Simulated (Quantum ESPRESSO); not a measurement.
# Phonon dispersion of KCl

Sylvite (KCl, space group Fm3̄m, No. 225), with a = 6.380 Å. The phonons were computed with PBE in Quantum ESPRESSO from force constants that density-functional perturbation theory gave on 4 × 4 × 4 wavevectors (a plane-wave cutoff of 1102 eV and 8 × 8 × 8 k-points), at the computed lattice constants.

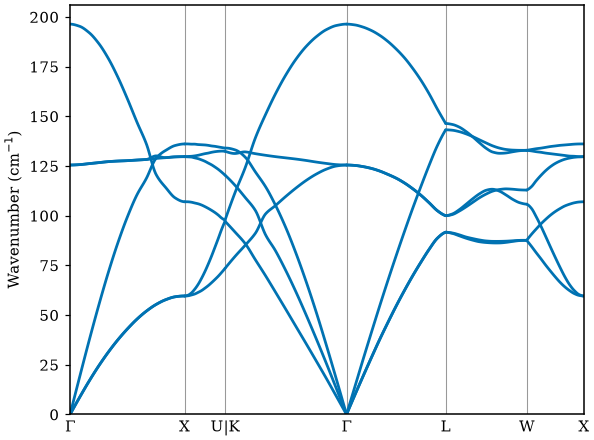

## Read from the plot

1. Which of the acoustic branches coincide along a line from Γ?
2. How many atoms does the primitive cell hold, judging by the number of branches?
3. What is the highest frequency on the path, in cm⁻¹ and in THz?
4. What do the slopes of the acoustic branches at Γ tell?

## Answers

1. Along Γ–X, for example, the two lowest branches coincide: they are the transverse acoustic pair, which reaches 59.6 cm⁻¹ at X.
2. Two: there are 6 branches, three for each atom.
3. 196 cm⁻¹, which is 5.89 THz.
4. The slopes of the acoustic branches next to Γ give speeds of sound towards X of 2.0 km/s for the two transverse waves and 4.3 km/s for the longitudinal one.

Wall times in the study that this comes from, which may hold more runs than are used here (PBE, KCl, 2 atoms, k-mesh 8×8×8, cutoff 81 Ry), on shared hosts:

| program | run | q-mesh | hardware | wall time |
| --- | --- | --- | --- | --- |
| Quantum ESPRESSO's pw.x | SCF | – | 4 MPI ranks of Intel Xeon Platinum 8581C at 2.10GHz (Emerald Rapids) | 8.3 s |
| Quantum ESPRESSO's ph.x | phonons by linear response | 4×4×4 | 4 MPI ranks of Intel Xeon Platinum 8581C at 2.10GHz (Emerald Rapids) | 44 min |
| Quantum ESPRESSO's matdyn.x | phonon dispersion | 4×4×4 | 1 thread of Intel Xeon Platinum 8581C at 2.10GHz (Emerald Rapids) | 0.66 s |

Each time is that of one step. Some steps read the files of earlier runs, which need not all be listed here.

[This study's Quantum ESPRESSO runs used version 7.5.]
